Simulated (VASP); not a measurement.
Run report: C, single-point calculation

The run: single-point calculation of C (slab, 2 atoms in the cell). Method and program: Kohn-Sham DFT of a periodic cell, PBE, VASP PAW PBE potentials, recommended, no spin polarisation (VASP 6.6.1).

The structure derives from a Materials Project entry. It belongs to a series of runs on one base structure; here: grid = ENCUT=460 k=15x15x1 vacuum=6 LDIPOL=True ISMEAR=1 SIGMA=0.1 EDIFF=1e-07.

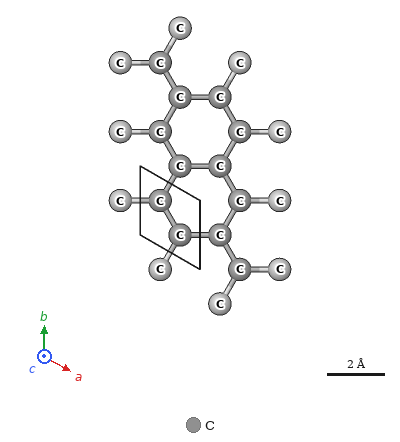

The structure as given in the input (ball-and-stick view of the cell of the calculation, repeated 2 × 3 × 1, along the c axis; neighbours outside the cell are drawn fainter). Near neighbours in the crystal (not all of them lie inside the picture): C has 3 C at 1.42 Å.

**INCAR**
```
PREC = Accurate
ENCUT = 460
EDIFF = 1E-7
ISMEAR = 1
SIGMA = 0.1
LREAL = F
LASPH = T
NELM = 120
ALGO = Normal
ISIF = 2
LWAVE = F
LCHARG = F
LDIPOL = T
IDIPOL = 3
DIPOL = 0.5 0.5 0.500
GGA = PE
NBANDS = 14
LVHAR = T
LVACPOTAV = T
```

**KPOINTS**
```
regular mesh
0
Gamma
  15 15 1
```

**POSCAR**
```
C
1.0
    2.4561701600      0.0000000000      0.0000000000
   -1.2280850800      2.1271057600      0.0000000000
    0.0000000000      0.0000000000      6.0000000000
C
2
Direct
    0.6666666667      0.3333333333      0.5000000000
    0.3333333333      0.6666666667      0.5000000000
```

Launched with:
```bash
cat potpaw_PBE.64/C/POTCAR > POTCAR
mpirun -np 1 vasp_std > vasp.out
```

**OSZICAR**
```
N       E                     dE             d eps       ncg     rms          rms(c)
DAV:   1     0.147452926163E+02    0.14745E+02   -0.38090E+03   756   0.439E+02
DAV:   2    -0.187142679973E+02   -0.33460E+02   -0.31697E+02  1024   0.115E+02
DAV:   3    -0.197526841450E+02   -0.10384E+01   -0.10358E+01   930   0.179E+01
DAV:   4    -0.197590440987E+02   -0.63600E-02   -0.63592E-02   954   0.178E+00
DAV:   5    -0.197591004622E+02   -0.56363E-04   -0.56363E-04   920   0.154E-01    0.644E+00
DAV:   6    -0.188011807961E+02    0.95792E+00   -0.54265E-01   888   0.395E+00    0.379E+00
DAV:   7    -0.184274176780E+02    0.37376E+00   -0.83442E-01   864   0.463E+00    0.105E+00
DAV:   8    -0.184281238638E+02   -0.70619E-03   -0.22650E-02   864   0.809E-01    0.224E-01
DAV:   9    -0.184283385999E+02   -0.21474E-03   -0.48740E-04   906   0.117E-01    0.156E-01
DAV:  10    -0.184290041830E+02   -0.66558E-03   -0.15479E-03   774   0.136E-01    0.770E-02
DAV:  11    -0.184290083873E+02   -0.42043E-05   -0.44223E-05   936   0.351E-02    0.221E-02
DAV:  12    -0.184290554933E+02   -0.47106E-04   -0.71505E-06   828   0.148E-02    0.140E-02
DAV:  13    -0.184290561611E+02   -0.66781E-06   -0.38866E-07   930   0.362E-03    0.258E-03
DAV:  14    -0.184290563926E+02   -0.23146E-06   -0.30528E-08   900   0.101E-03    0.733E-04
DAV:  15    -0.184290564286E+02   -0.36013E-07   -0.78676E-09   888   0.526E-04
   1 F= -.18429056E+02 E0= -.18428889E+02  d E =-.501502E-03
```

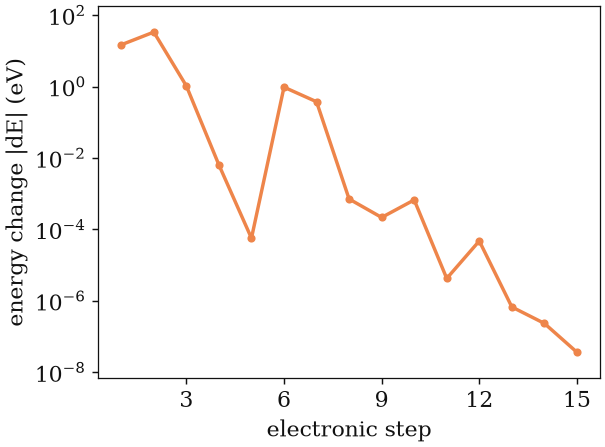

Convergence of the self-consistent field: energy change |dE| against the electronic step. It takes 15 electronic steps. The density is held fixed in the first few steps, and dE rises again when its update begins.

**Parts of OUTCAR**
```
PREC = Accurate
   ENCUT = 460
   EDIFF = 1E-7
   ISMEAR = 1
   LREAL = F
   LASPH = T
   NELM = 120
   ISIF = 2
   GGA = PE

 Found     27 irreducible k-points:

 Following reciprocal coordinates:
            Coordinates               Weight
  0.000000  0.000000  0.000000      1.000000
  0.066667  0.000000  0.000000      6.000000
  0.133333  0.000000  0.000000      6.000000
  0.200000 -0.000000  0.000000      6.000000
  0.266667  0.000000  0.000000      6.000000
  0.333333 -0.000000  0.000000      6.000000
   k-points           NKPTS =     27   k-points in BZ     NKDIM =     27   number of bands    NBANDS=     14
   number of dos      NEDOS =    301   number of ions     NIONS =      2
   total plane-waves  NPLWV =  13608
   dimension x,y,z NGX =    18 NGY =   18 NGZ =   42
   dimension x,y,z NGXF=    36 NGYF=   36 NGZF=   84
   ions per type =               2
   NGX,Y,Z   is equivalent  to a cutoff of  12.18, 12.18, 11.64 a.u.
   NGXF,Y,Z  is equivalent  to a cutoff of  24.37, 24.37, 23.27 a.u.
 SYSTEM =  unknown system
   PREC   = accura    normal or accurate (medium, high low for compatibility)
   ISTART =      0    job   : 0-new  1-cont  2-samecut
   ICHARG =      2    charge: 1-file 2-atom 10-const
   ISPIN  =      1    spin polarized calculation?
   LNONCOLLINEAR =      F non collinear calculations
   LSORBIT =      F    spin-orbit coupling
   LASPH  =      T    aspherical Exc in radial PAW
   ENCUT  =  460.0 eV  33.81 Ry    5.81 a.u.   4.30  4.30 10.49*2*pi/ulx,y,z
   NELM   =    120;   NELMIN=  2; NELMDL= -5     # of ELM steps
   EDIFF  = 0.1E-06   stopping-criterion for ELM
   LREAL  =      F    real-space projection
   EDIFFG = 0.1E-05   stopping-criterion for IOM
   NSW    =      0    number of steps for IOM
   IBRION =     -1    ionic relax: 0-MD 1-quasi-New 2-CG
   NFREE  =      0    steps in history (QN), initial steepest desc. (CG)
   ISIF   =      2    stress and relaxation
   ISYM   =      2    0-nonsym 1-usesym 2-fastsym
   POTIM  = 0.5000    time-step for ionic-motion
   TEBEG  =    0.0;   TEEND  =   0.0 temperature during run
   PSTRESS=    0.0 pullay stress
   NELECT =       8.0000    total number of electrons
   NUPDOWN=      -1.0000    fix difference up-down
   EMIN   =  10.00;   EMAX   =-10.00  energy-range for DOS
   EFERMI =   0.00;   METHOD = LEGACY
   ISMEAR =     1;   SIGMA  =   0.10  broadening in eV -4-tet -1-fermi 0-gaus
   EFERMI_NEDOS =   21; number of points for ismear=-14 and -15
   IALGO  =     38    algorithm
   IMIX   =      4    mixing-type and parameters
     AMIX     =   0.40;   BMIX     =  1.00
     AMIX_MAG =   1.60;   BMIX_MAG =  1.00
  volume/ion in A,a.u.               =      15.67       105.77
  Fermi-wavevector in a.u.,A,eV,Ry     =   1.038417  1.962324 14.671304  1.078310
  Thomas-Fermi vector in A             =   2.172901
   LORBIT       =      0    0 simple, 1 ext, 2 COOP (PROOUT), +10 PAW based schemes
   GGA     = PE    functional components
   LHFCALC =     F    Hartree Fock is set to
   AEXX    =    0.0000 exact exchange contribution
   IVDW    =     0    specifies the selected vdW correction
   LEPSILON=     F    determine dielectric tensor
   LRPA    =     F    only Hartree local field effects (RPA)
 non-spin polarized calculation
 Methfessel and Paxton  Order N= 1 SIGMA  =   0.10
  energy-cutoff  :      460.00
  volume of cell :       31.35
 maximum number of plane-waves:       725
 NGX is ok and might be reduce to    18
   NGX =  9   NGY =  9   NGZ = 21

 number of electron       7.9999997 magnetization

 dipolmoment           0.000000      0.000000     -0.000000 electrons x Angstroem

 Free energy of the ion-electron system (eV)
  ---------------------------------------------------
  ext. energy  EPLUGINS =         0.00000000
  ---------------------------------------------------
  free energy    TOTEN  =       -18.42905643 eV

  energy without entropy =      -18.42855493  energy(sigma->0) =      -18.42888926

 E-fermi :   0.8673     XC(G=0):  -6.7330     alpha+bet : -6.3944

 val. band max:        0.8672999400   @ k =   0.3333   0.3333   0.0000
 cond. band min:       0.8672999778   @ k =   0.3333   0.3333   0.0000
 fundamental gap:      0.0000000379
 Fermi energy:         0.8672999588

 k-point     1 :       0.0000    0.0000    0.0000
  band No.  band energies     occupation
      1     -18.7523      2.00000
      2      -6.8259      2.00000
      3      -2.1705      2.00000
      4      -2.1705      2.00000
      5       3.5326      0.00000
      6       9.2562      0.00000
      7       9.2562      0.00000
      8       9.3883      0.00000
      9      12.4452      0.00000
     10      12.9076      0.00000
     11      13.6289      0.00000
     12      23.4969      0.00000
     13      25.7807      0.00000
     14      29.2476      0.00000

 k-point     2 :       0.0667    0.0000    0.0000
  band No.  band energies     occupation
      1     -18.6465      2.00000
      2      -6.6993      2.00000
      3      -2.5970      2.00000
      4      -2.3955      2.00000
      5       3.6756      0.00000
      6       9.3045      0.00000
      7       9.5173      0.00000
      8       9.7121      0.00000
      9      12.0744      0.00000
     10      13.0480      0.00000
     11      13.8171      0.00000
     12      23.8351      0.00000
     13      25.5429      0.00000
     14      28.3447      0.00000

 k-point     3 :       0.1333    0.0000    0.0000
  band No.  band energies     occupation
      1     -18.3299      2.00000
      2      -6.3217      2.00000
      3      -3.7304      2.00000
      4      -2.9652      2.00000
      5       4.1046      0.00000
      6       9.3241      0.00000
      7       9.8967      0.00000
      8      10.9699      0.00000
      9      11.0497      0.00000
     10      13.4566      0.00000
     11      14.4289      0.00000
     12      24.3360      0.00000
     13      24.6535      0.00000
     14      26.8659      0.00000

 k-point     4 :       0.2000   -0.0000    0.0000
  band No.  band energies     occupation
      1     -17.8046      2.00000
      2      -5.7003      2.00000
      3      -5.2862      2.00000
      4      -3.6770      2.00000
      5       4.8194      0.00000
      6       9.1835      0.00000
      7       9.5006      0.00000
      8      10.5687      0.00000
      9      12.7948      0.00000
     10      14.1125      0.00000
     11      15.4144      0.00000
     12      22.5166      0.00000
     13      24.3415      0.00000
     14      25.5048      0.00000

 k-point     5 :       0.2667    0.0000    0.0000
  band No.  band energies     occupation
      1     -17.0750      2.00000
      2      -7.0279      2.00000
      3      -4.8499      2.00000
      4      -4.3694      2.00000
      5       5.8181      0.00000
      6       7.7191      0.00000
      7       8.9374      0.00000
      8      11.4275      0.00000
      9      14.9683      0.00000
     10      15.0064      0.00000
     11      16.4471      0.00000
     12      20.8209      0.00000
     13      21.7275      0.00000
     14      24.3823      0.00000

 k-point     6 :       0.3333   -0.0000    0.0000
  band No.  band energies     occupation
      1     -16.1485      2.00000
      2      -8.8031      2.00000
      3      -4.9449      2.00000
      4      -3.8042      2.00000
      5       5.8353      0.00000
      6       7.0958      0.00000
      7       8.6856      0.00000
      8      12.4953      0.00000
      9      16.1002      0.00000
     10      16.5532      0.00000
     11      17.2743      0.00000
     12      19.3970      0.00000
     13      20.0381      0.00000
     14      23.5294      0.00000

 [... further k-points ...]

------------------------ aborting loop because EDIFF is reached ----------------------------------------

  FORCE on cell =-STRESS in cart. coord.  units (eV):
  Direction    XX          YY          ZZ          XY          YZ          ZX
  --------------------------------------------------------------------------------------
  -------------------------------------------------------------------------------------
  Total        0.6034676      0.6034676      0.1557525      0.0000000      0.0000000     -0.0000000
  in kB       30.8436487     30.8436488      7.9606175      0.0000000      0.0000000     -0.0000000
  external PRESSURE =      23.2159717 kB  Pullay stress =       0.0000000 kB

 VOLUME and BASIS-vectors are now :
 -----------------------------------------------------------------------------
  energy-cutoff  :      460.00
  volume of cell :       31.35
      direct lattice vectors                 reciprocal lattice vectors
     2.456170160  0.000000000  0.000000000     0.407137916  0.235061185  0.000000000
    -1.228085080  2.127105760  0.000000000     0.000000000  0.470122369  0.000000000
     0.000000000  0.000000000  6.000000000     0.000000000  0.000000000  0.166666667

 POSITION                                       TOTAL-FORCE (eV/Angst)
 -----------------------------------------------------------------------------------
      1.22809      0.70904      3.00000        -0.000000      0.000000     -0.000000
     -0.00000      1.41807      3.00000         0.000000     -0.000000      0.000000
 -----------------------------------------------------------------------------------
    total drift:                                0.000000     -0.000000     -0.000000

  FREE ENERGIE OF THE ION-ELECTRON SYSTEM (eV)
  ---------------------------------------------------
  free  energy   TOTEN  =       -18.4290564286 eV

  energy  without entropy=      -18.4285549268  energy(sigma->0) =      -18.42888926

 vacuum level on the upper side and lower side of the slab         4.963         4.963
```

**CONTCAR**
```
C
   1.00000000000000
     2.4561701600000001    0.0000000000000000    0.0000000000000000
    -1.2280850800000001    2.1271057600000001    0.0000000000000000
     0.0000000000000000    0.0000000000000000    6.0000000000000000
  C
     2
Direct
     0.6666666667000030    0.3333333332999970    0.5000000000000000
     0.3333333332999970    0.6666666667000030    0.5000000000000000

  0.00000000E+00  0.00000000E+00  0.00000000E+00
  0.00000000E+00  0.00000000E+00  0.00000000E+00
```

**Summary**

| quantity | value |
| --- | --- |
| outcome | converged |
| electrons treated | 8 |
| free energy | −18.4291 eV |
| Fermi energy | 0.867 eV |
| gap on the k-point mesh | none (metallic) |
| largest force (length of the vector) | under 0.001 eV/Å |
| hardware | 1 thread of Intel Xeon (Granite Rapids), 64 GiB of memory available, shared host |
| wall time | 4.9 s |
| peak memory | 0.13 GiB |

**Remarks**

Settings chosen away from the usual ones: grid = ENCUT=460 k=15x15x1 vacuum=6 LDIPOL=True ISMEAR=1 SIGMA=0.1 EDIFF=1e-07. The settings depart from the standard set-up of this series, which can bear on the numbers.
